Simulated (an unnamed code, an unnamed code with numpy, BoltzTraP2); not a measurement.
# Carriers in WS2 (Tungstenite), part 3 of 3

How do electrons and holes move in WS2 (Tungstenite)? Find the band edges, their curvature and the transport coefficients against doping.

unnamed code; DFT PBEsol+D4, scalar-relativistic, plane waves, PAW.

So far. Step 5 (Band mesh and path): The path shows an indirect gap of 0.80 eV (valence top at T, conduction bottom between Γ and S0). The least direct gap is 2.00 eV. Step 8 (Curvature at the band edges): The refined gap is 0.790 eV, 21 meV under the value on the ground-state mesh, which misses an extremum. Spin–orbit coupling is left out, and with these heavy atoms it can move the edges and change the masses.

### Step 9. Transport from the interpolated bands

Boltzmann transport with one relaxation time: doping only moves the chemical potential, and τ drops out of the Seebeck and Hall coefficients.

This step: DFT PBEsol+D4, scalar-relativistic, plane waves, PAW (unnamed code with numpy post-processing).

Numbers from this step:

```
hole density-of-states mass at 300 K     : 0.615 m_e, all valleys
electron density-of-states mass at 300 K : 1.69 m_e, all valleys; rough where light
gap used                                 : 0.7902 eV
```

Rigid bands, constant relaxation time; rows that the mesh does not resolve are left out; y agrees with x. Transport, by row, the first 40 of 48 rows:

```csv
T (K),"doping (cm^-3, + holes)",mu - E_VBM (eV),S x (uV/K),S z (uV/K),sigma/tau x (1/(Ω m s)),sigma/tau z (1/(Ω m s)),kappa_e/tau x (W/(m K s)),kappa_e/tau z (W/(m K s)),S² sigma/tau x (W/(m K² s)),S² sigma/tau z (W/(m K² s)),"R_H, B along z (cm³/C)",Lorenz number (1e-8 V²/K²),conductivity mass (m_e),minority/majority carriers,mean S with tau ~ 1/DOS (uV/K)
300,-1.00e21,0.9881,-52,-53.8,4.15e19,5.90e19,2.88e14,4.15e14,1.12e11,1.71e11,-0.00608,2.33,0.595,3.00e-19,-24.5
300,-3.00e20,0.8782,-104.1,-105.2,1.38e19,1.92e19,8.76e13,1.23e14,1.49e11,2.13e11,-0.0207,2.13,0.542,7.10e-17,-68.8
300,-1.00e20,0.8214,-175.8,-176.7,4.75e18,6.61e18,2.80e13,3.92e13,1.47e11,2.06e11,-0.0623,1.97,0.525,1.90e-15,-133.7
300,-3.00e19,0.7793,-270,-270.9,1.45e18,2.01e18,8.12e12,1.14e13,1.05e11,1.47e11,-0.208,1.88,0.518,3.30e-14,-223.7
300,-1.00e19,0.7477,-361.8,-362.6,4.84e17,6.71e17,2.68e12,3.74e12,6.33e10,8.82e10,-0.624,1.85,0.516,3.30e-13,-313.9
300,-3.00e18,0.7155,-464.5,-465.4,1.45e17,2.02e17,7.99e11,1.12e12,3.14e10,4.36e10,-2.08,1.84,0.515,3.90e-12,-416
300,-1.00e18,0.6867,-558.9,-559.7,4.84e16,6.72e16,2.66e11,3.72e11,1.51e10,2.10e10,-6.24,1.84,0.515,3.50e-11,-510.2
300,-1.00e17,0.6271,-757.2,-758,4.85e15,6.72e15,2.66e10,3.72e10,2.78e9,3.86e9,-62.4,1.84,0.515,3.50e-9,-708.4
300,1.00e17,0.1239,628.5,630,5.24e15,3.29e15,2.91e10,1.84e10,2.07e9,1.31e9,62.6,1.86,0.614,3.50e-9,580.7
300,1.00e18,0.0637,430.7,432.2,5.23e16,3.29e16,2.92e11,1.84e11,9.71e9,6.15e9,6.25,1.86,0.614,3.40e-11,383.3
300,3.00e18,0.0338,337.4,338.8,1.57e17,9.88e16,8.81e11,5.56e11,1.78e10,1.13e10,2.08,1.87,0.615,3.60e-12,290.9
300,1.00e19,-0.0024,238.1,239.4,5.21e17,3.29e17,2.99e12,1.89e12,2.95e10,1.88e10,0.625,1.91,0.617,2.70e-13,194.5
300,3.00e19,-0.0448,155.1,155.9,1.55e18,9.83e17,9.35e12,5.94e12,3.73e10,2.39e10,0.208,2.01,0.621,1.70e-14,117.5
300,1.00e20,-0.1201,83.1,83.7,5.04e18,3.21e18,3.34e13,2.14e13,3.48e10,2.25e10,0.0625,2.21,0.636,2.80e-16,56
300,3.00e20,-0.2505,42.2,43.4,1.44e19,9.31e18,1.02e14,6.60e13,2.55e10,1.75e10,0.0209,2.36,0.667,6.00e-19,24.9
300,1.00e21,-0.5283,19.7,21.5,4.21e19,2.88e19,3.06e14,2.10e14,1.64e10,1.33e10,0.00632,2.43,0.748,3.90e-24,8.9
600,-1.00e21,0.9731,-101.8,-103.6,3.98e19,5.71e19,5.25e14,7.34e14,4.12e11,6.13e11,-0.00597,2.18,0.619,2.40e-10,-53.2
600,-3.00e20,0.8517,-176.1,-178.2,1.30e19,1.84e19,1.55e14,2.19e14,4.03e11,5.83e11,-0.0205,1.99,0.571,8.20e-9,-125.6
600,-1.00e20,0.7752,-260.6,-262.6,4.46e18,6.27e18,5.06e13,7.18e13,3.03e11,4.32e11,-0.062,1.9,0.557,1.10e-7,-208
600,-3.00e19,0.7057,-360.5,-362.5,1.35e18,1.90e18,1.50e13,2.13e13,1.76e11,2.49e11,-0.207,1.86,0.552,1.40e-6,-306.8
600,-1.00e19,0.6468,-454,-456,4.52e17,6.33e17,5.01e12,7.10e12,9.31e10,1.32e11,-0.621,1.86,0.55,1.30e-5,-399.9
600,-3.00e18,0.5838,-557.1,-559.2,1.36e17,1.90e17,1.54e12,2.15e12,4.21e10,5.95e10,-2.07,1.89,0.549,1.50e-4,-502.2
600,-1.00e18,0.5268,-649.3,-652.6,4.54e16,6.35e16,6.23e11,7.88e11,1.91e10,2.71e10,-6.17,2.2,0.549,0.0013,-588.9
600,-1.00e17,0.4134,-655.5,-753.2,5.66e15,7.48e15,1.04e12,7.49e11,2.43e9,4.24e9,-38.4,25.1,-,0.11,-293.8
600,1.00e17,0.2973,560,411.3,6.21e15,4.36e15,9.62e11,1.19e12,1.95e9,7.38e8,42.9,30.9,-,0.11,620.1
600,1.00e18,0.1835,519.5,518.6,5.09e16,3.24e16,6.70e11,5.15e11,1.37e10,8.73e9,6.23,2.3,0.631,0.0013,472.8
600,3.00e18,0.1257,427.2,428.5,1.52e17,9.69e16,1.72e12,1.14e12,2.78e10,1.78e10,2.09,1.9,0.632,1.40e-4,379.5
600,1.00e19,0.06,325.3,326.8,5.06e17,3.23e17,5.66e12,3.67e12,5.36e10,3.45e10,0.626,1.87,0.633,1.20e-5,278.4
600,3.00e19,-0.0067,235.1,236.7,1.51e18,9.64e17,1.72e13,1.12e13,8.35e10,5.40e10,0.209,1.91,0.637,1.10e-6,190.6
600,1.00e20,-0.1019,145.4,147.2,4.94e18,3.17e18,5.98e13,3.90e13,1.05e11,6.87e10,0.0627,2.02,0.648,5.30e-8,106.7
600,3.00e20,-0.2416,81.6,84,1.42e19,9.23e18,1.87e14,1.23e14,9.43e10,6.51e10,0.0209,2.2,0.675,1.20e-9,51.3
600,1.00e21,-0.5225,40.8,42.8,4.18e19,2.87e19,6.10e14,4.08e14,6.94e10,5.24e10,0.00633,2.42,0.753,1.50e-12,16.3
900,-1.00e21,0.9464,-146.5,-142.8,3.78e19,5.38e19,7.25e14,9.20e14,8.11e11,1.10e12,-0.00583,2.04,0.653,3.30e-7,-83.2
900,-3.00e20,0.8075,-229.8,-228.9,1.22e19,1.72e19,2.18e14,2.86e14,6.42e11,9.03e11,-0.0202,1.93,0.61,6.60e-6,-167.4
900,-1.00e20,0.7075,-317.9,-317.6,4.15e18,5.86e18,7.28e13,9.58e13,4.19e11,5.91e11,-0.061,1.89,0.597,7.20e-5,-255
900,-3.00e19,0.6089,-418,-418.6,1.26e18,1.77e18,2.36e13,2.99e13,2.19e11,3.11e11,-0.203,2,0.592,8.60e-4,-352
900,-1.00e19,0.5227,-500.8,-507.2,4.26e17,5.98e17,1.32e13,1.35e13,1.07e11,1.54e11,-0.59,3.05,0.587,0.0078,-410
900,-3.00e18,0.4342,-503.7,-559.3,1.48e17,2.00e17,1.96e13,1.47e13,3.76e10,6.25e10,-1.42,12.1,-,0.075,-248.3
900,-1.00e18,0.3754,-300,-472.3,8.96e16,1.07e17,2.97e13,2.33e13,8.06e9,2.38e10,-1.05,32.1,-,0.34,107
900,-1.00e17,0.3381,-47.2,-293,8.10e16,8.24e16,3.25e13,2.92e13,1.80e8,7.08e9,0.41,42.8,-,0.89,298.9
```

Mean of the diagonal. Table of Seebeck coefficient by p-type doping:

```csv
p-type doping (cm^-3),300 K (μV/K),600 K (μV/K),900 K (μV/K)
1.0e17,629,510,-68.1
1.0e18,431,519,173
3.0e18,338,428,370
1.0e19,238,326,367
3.0e19,155,236,286
1.0e20,83.3,146,192
3.0e20,42.6,82.4,117
1.0e21,20.3,41.4,65.2
```

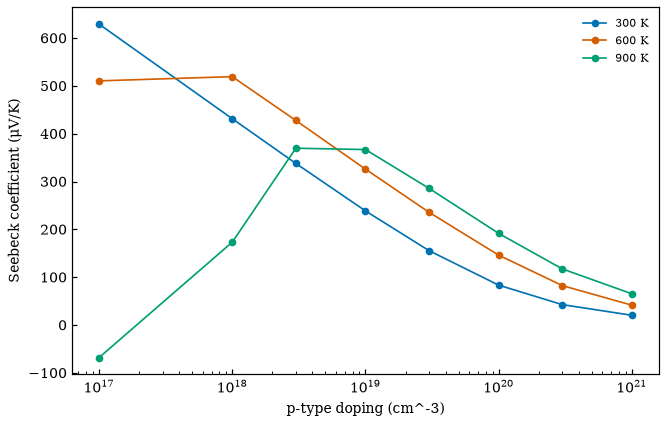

Seebeck coefficient against p-type doping.

The density of states has structure finer than the step of the table below, so its rows give means over 0.2 eV, whole bins alone (the curve runs from -1.5 to 2.28 eV). Peaks (eV: height): 2.00: 4.6, 2.20: 4.79.

The density of states by energy, zero at the valence-band maximum; means over each step:

```csv
energy (eV),density of states (states/eV/cell)
-1.4,1.79
-1.2,1.25
-1.0,0.789
-0.8,0.418
-0.6,0.181
-0.4,0.130
-0.2,0.0814
0.0,0.0181
0.2,0
0.4,0
0.6,0
0.8,0.0943
1.0,0.438
1.2,0.956
1.4,1.50
1.6,2.09
1.8,2.38
2.0,4.05
```

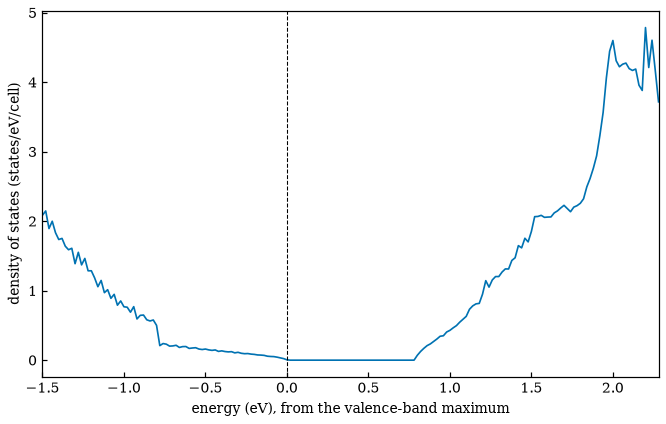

Density of states against energy.

The hot, lightly doped rows show conduction by both carriers. Its onset is set by the gap, which a semilocal level does not get right.

Settings: bands on 18×18×18 points, 3234 star functions (5 a point), sums on 120×120×120; no shift of the gap.

The thermal density-of-states mass of electrons, 1.7 mₑ, agrees with 1.6 mₑ from the curvature and the valley count.

### Step 10. The same bands in BoltzTraP2

BoltzTraP2 reads the same dense bands, as an independent check.

This step: DFT PBEsol+D4, scalar-relativistic, plane waves, PAW; rigid bands, constant relaxation time (BoltzTraP2 26.3.1).

Command:

```bash
$ btp2 -vv -n 2 interpolate -m 8 -e -0.1 -E 0.1 boltztrap.boltztrap
$ btp2 -vv -n 2 integrate interpolation.bt2 300:1000:300
```

Numbers of over 12 decimals in the logs are rounded to 6 here.

The program printed:

```text
[... loader messages cut ...]
INFO    │ successfully loaded a VASP calculation
INFO    │ Fermi energy: 0.478464
INFO    │ Number of independent second-order linear response tensors: 2
INFO    │ Nvalence (before BANDANA) = 26.0
INFO    │ BANDANA output
INFO    │ 11 0.344812 0.408195 True
INFO    │ 12 0.385681 0.463559 True
INFO    │ 13 0.493376 0.548244 True
INFO    │ 14 0.526186 0.568996 True
INFO    │ 15 0.543687 0.594541 True
INFO    │ 16 0.548683 0.645895 True
INFO    │ Nvalence (after BANDANA chops off low and high lying bands) = 4.0
INFO    │ there are 580 irreducible k points in the input
INFO    │ 4640 irreducible k points have been requested
INFO    │ 12 unique rotations
INFO    │ 55680 total k points in the sphere
INFO    │ 4842 irreducible k points have been generated
INFO    │ the interpolation took 0.943 s
INFO    │ about to save the results to <dir>
INFO    │ saving the results took 0.124 s
INFO    │ successfully loaded a BT2 calculation
INFO    │ Fermi energy: 0.478464
INFO    │ sucessfully loaded interpolation.bt2
INFO    │ rebuilding the bands took 0.705 s
INFO    │ computing the DOS took 0.399 s
INFO    │ smoothing the DOS took 0.000374 s
INFO    │ Temperatures: [300. 600. 900.]
INFO    │ Fermi level from DFT: 0.478464
INFO    │ Refined Fermi level: 0.478170
INFO    │ Intrinsic chemical potential for each T: [0.47816966 0.47816966 0.47816966]
INFO    │ Chemical potentials: [0.37085545 0.37133029 0.37180513 0.37227997 0.37275481 0.37322965
INFO    │  ...
INFO    │ computing the FD moments took 0.0772 s
INFO    │ trace output file: interpolation.trace
INFO    │ conductivity/seebeck output file: interpolation.condtens
INFO    │ Hall coefficient output file: interpolation.halltens
INFO    │ JSON output file: interpolation.btj
```

Wall time 5.1 s (2 threads of AMD EPYC 9R45, shared host); peak memory 0.75 GiB.

Resolved: 1.6 or more steps of the interpolation mesh to the thermal or Fermi wavevector, and some 400 points in the thermal shell; interpolated between the rows of .condtens and .halltens to the stated doping; y agrees with x. Transport, by row:

```csv
T (K),"doping (cm^-3, + holes)",mu - E_VBM (eV),S x (uV/K),S z (uV/K),sigma/tau x (1/(Ω m s)),sigma/tau z (1/(Ω m s)),kappa_e/tau x (W/(m K s)),kappa_e/tau z (W/(m K s)),"R_H xyz, B along z (cm³/C)",resolved by the mesh
300,-1.00e21,0.988,-51.5,-54.4,4.15e19,5.90e19,2.87e14,4.14e14,-0.00607,yes
300,-3.00e20,0.878,-104.1,-104.3,1.38e19,1.92e19,8.72e13,1.24e14,-0.0207,yes
300,-1.00e20,0.8212,-175.9,-175.8,4.75e18,6.65e18,2.80e13,3.90e13,-0.0625,no
300,-3.00e19,0.7792,-269.2,-270.5,1.45e18,2.02e18,8.22e12,1.13e13,-0.208,yes
300,-1.00e19,0.7475,-360.3,-362,4.86e17,6.75e17,2.72e12,3.74e12,-0.622,yes
300,-1.00e18,0.6865,-557.1,-558.9,4.88e16,6.77e16,2.71e11,3.72e11,-6.21,yes
300,1.00e18,0.0626,431.8,430.8,5.35e16,3.35e16,2.91e11,1.92e11,6.11,yes
300,1.00e19,-0.0034,238.6,240.2,5.33e17,3.31e17,2.99e12,1.91e12,0.611,yes
300,3.00e19,-0.0456,154.5,157.1,1.58e18,9.88e17,9.34e12,5.89e12,0.204,yes
300,1.00e20,-0.1202,82,83.6,5.03e18,3.21e18,3.35e13,2.14e13,0.0626,yes
300,3.00e20,-0.2508,42.9,44.3,1.45e19,9.33e18,1.00e14,6.66e13,0.0207,yes
300,1.00e21,-0.5282,23.4,20.9,4.24e19,2.87e19,2.99e14,2.11e14,0.00628,yes
600,-1.00e21,0.973,-101.8,-103.9,3.98e19,5.70e19,5.25e14,7.33e14,-0.00597,yes
600,-3.00e20,0.8516,-176,-178,1.30e19,1.83e19,1.55e14,2.20e14,-0.0205,yes
600,-1.00e20,0.775,-260.4,-262,4.46e18,6.27e18,5.06e13,7.21e13,-0.062,yes
600,-3.00e19,0.7055,-360.2,-361.8,1.35e18,1.90e18,1.51e13,2.14e13,-0.207,yes
600,-1.00e19,0.6466,-453.7,-455.3,4.52e17,6.34e17,5.02e12,7.12e12,-0.621,yes
600,-1.00e18,0.5266,-648.9,-651.9,4.54e16,6.36e16,6.21e11,7.87e11,-6.18,yes
600,1.00e18,0.1828,519.1,519,5.14e16,3.26e16,6.69e11,5.13e11,6.16,yes
600,1.00e19,0.0593,324.8,327.3,5.11e17,3.24e17,5.68e12,3.67e12,0.62,yes
600,3.00e19,-0.0073,234.6,237.1,1.52e18,9.67e17,1.73e13,1.12e13,0.207,yes
600,1.00e20,-0.1021,145.3,147.5,4.95e18,3.18e18,6.01e13,3.90e13,0.0626,yes
600,3.00e20,-0.2418,82,84.2,1.42e19,9.27e18,1.87e14,1.23e14,0.0209,yes
600,1.00e21,-0.5223,40.8,42.7,4.17e19,2.86e19,6.10e14,4.08e14,0.00634,yes
900,-1.00e21,0.9463,-146.5,-142.9,3.78e19,5.37e19,7.25e14,9.19e14,-0.00584,yes
900,-3.00e20,0.8073,-229.7,-228.9,1.22e19,1.72e19,2.18e14,2.86e14,-0.0202,yes
900,-1.00e20,0.7074,-317.7,-317.4,4.15e18,5.86e18,7.28e13,9.60e13,-0.061,yes
900,-3.00e19,0.6087,-417.8,-418.3,1.26e18,1.77e18,2.36e13,3.00e13,-0.203,yes
900,-1.00e19,0.5225,-500.5,-506.8,4.26e17,5.98e17,1.32e13,1.35e13,-0.59,yes
900,-1.00e18,0.3754,-299.4,-471.5,8.99e16,1.07e17,2.96e13,2.32e13,-1.03,yes
900,1.00e18,0.2914,246,33.8,9.73e16,7.92e16,2.75e13,3.02e13,1.87,yes
900,1.00e19,0.1415,369.1,362.2,5.01e17,3.24e17,1.32e13,1.23e13,0.609,yes
900,3.00e19,0.0491,285,286.9,1.48e18,9.50e17,2.65e13,1.84e13,0.208,yes
900,1.00e20,-0.0707,190.6,193.4,4.83e18,3.13e18,8.55e13,5.62e13,0.0627,yes
900,3.00e20,-0.2253,116.5,119.2,1.39e19,9.14e18,2.66e14,1.74e14,0.021,yes
900,1.00e21,-0.5095,65.9,63.6,4.14e19,2.81e19,9.45e14,5.81e14,0.00635,yes
```

Where its mesh resolves the carriers it lies within 3 µV/K of the own sums, in the mean over directions.

### Step 11. Another input tried, k-mesh 12×12×12

In this try the input is made faulty on purpose, to show what that does.

An input tried on the way.

This step: DFT PBEsol+D4, scalar-relativistic, plane waves, PAW (unnamed code).

The input, input.yaml:

```yaml
crystal:
  lattice:
    - [1.5654994936, 0.903841554, 5.9664065407]
    - [-1.5654994936, 0.903841554, 5.9664065407]
    - [0.0, -1.8076831081, 5.9664065407]
  atoms:
    - { symbol: W, position: [0.9993487175, -0.0006512825, -0.0006512825] }
    - { symbol: S, position: [0.7535998049, 0.7535998049, 0.7535998049] }
    - { symbol: S, position: [0.5783514776, 0.5783514776, 0.5783514776] }
kpoints:
  mp_grid: { grid: [12, 12, 12] }
hamiltonian:
  xc: pbesol
  dispersion: d4
scf:
  occupations: { method: fermi_dirac, width: 0.05, conduction_electrons: -0.2 }
output:
  forces: true
  stress: true
  eigenvalues: true
```

Command:

```bash
$ dft run input.yaml --threads 2 --pin off --max-ram 5120MiB --backend cpu --events-out ev --progress --plain --runs-dir out
```

The program printed:

```text
Error: invalid value for `scf.occupations.conduction_electrons`: must be finite and ≥ 0.01; got -0.2
```

Elapsed: 0.02 s, on 2 threads; peak memory 0.041 GiB.

The input was rejected at the start.

The program's message: “Error: invalid value for `scf.occupations.conduction_electrons`: must be finite and ≥ 0.01; got -0.2”

The fault put into the input: a negative number of excited electrons.

### Step 12. Summary of results

| Quantity | Value |
| --- | --- |
| gap | 0.790 eV, indirect |
| valence-band maximum | T |
| conduction-band minimum | k = (0, 0.18, -0.18) |
| electron masses (mₑ) | 0.393, 0.554, 0.559 |
| electron valleys | 6 |
| hole masses (mₑ) | 0.521, 0.521, 0.835 |
| Seebeck coefficient at 300 K, n-type 1e19 cm⁻³ (x, y, z) | -362, -362, -363 µV/K |
| Seebeck coefficient at 300 K, p-type 1e19 cm⁻³ (x, y, z) | 238, 238, 239 µV/K |

WS2 (Tungstenite) has an indirect gap of 0.79 eV at this level, from T to k = (0, 0.18, -0.18), with conductivity masses of 0.49 mₑ (from the curvature) for electrons and 0.60 mₑ for holes. At 1e20 cm⁻³ and 300 K the power factor over τ is larger for electrons, by a factor of 5.4; equal relaxation times are assumed, which favours heavy bands. At low doping and high temperature, carriers excited across this gap cut the Seebeck coefficient and raise the Lorenz number. BoltzTraP2 and the finer own interpolation differ by 0 µV/K in the median over 35 shared points, 2 at most. Between 1e17 and 1e18 cm⁻³ the Seebeck coefficient of holes falls by 198 µV/K, the (k/e) ln 10 = 198 µV/K a decade of a non-degenerate gas. The Lorenz number goes from 1.86 there (1.86 for one parabolic band at constant τ) to 2.43 at 1e21 cm⁻³, near the degenerate limit of 2.44, in 1e-8 V²/K². Semilocal functionals usually give gaps that are too small, and light masses that are too light along with them. Spin–orbit coupling is left out, which can shift and split bands of the heavier elements.

[Launcher and loader lines and one remark on files are left out of these logs.]

[Logs are printed without paths, hosts, clocks, repeated set-up lines and the standing remarks that a program may print on its own settings, such as how far it seeks lower states.]

[Hosts, paths, dates, database ids (printed as entryN), source tags and the programs' standing remarks are cut or masked in the printed files.]
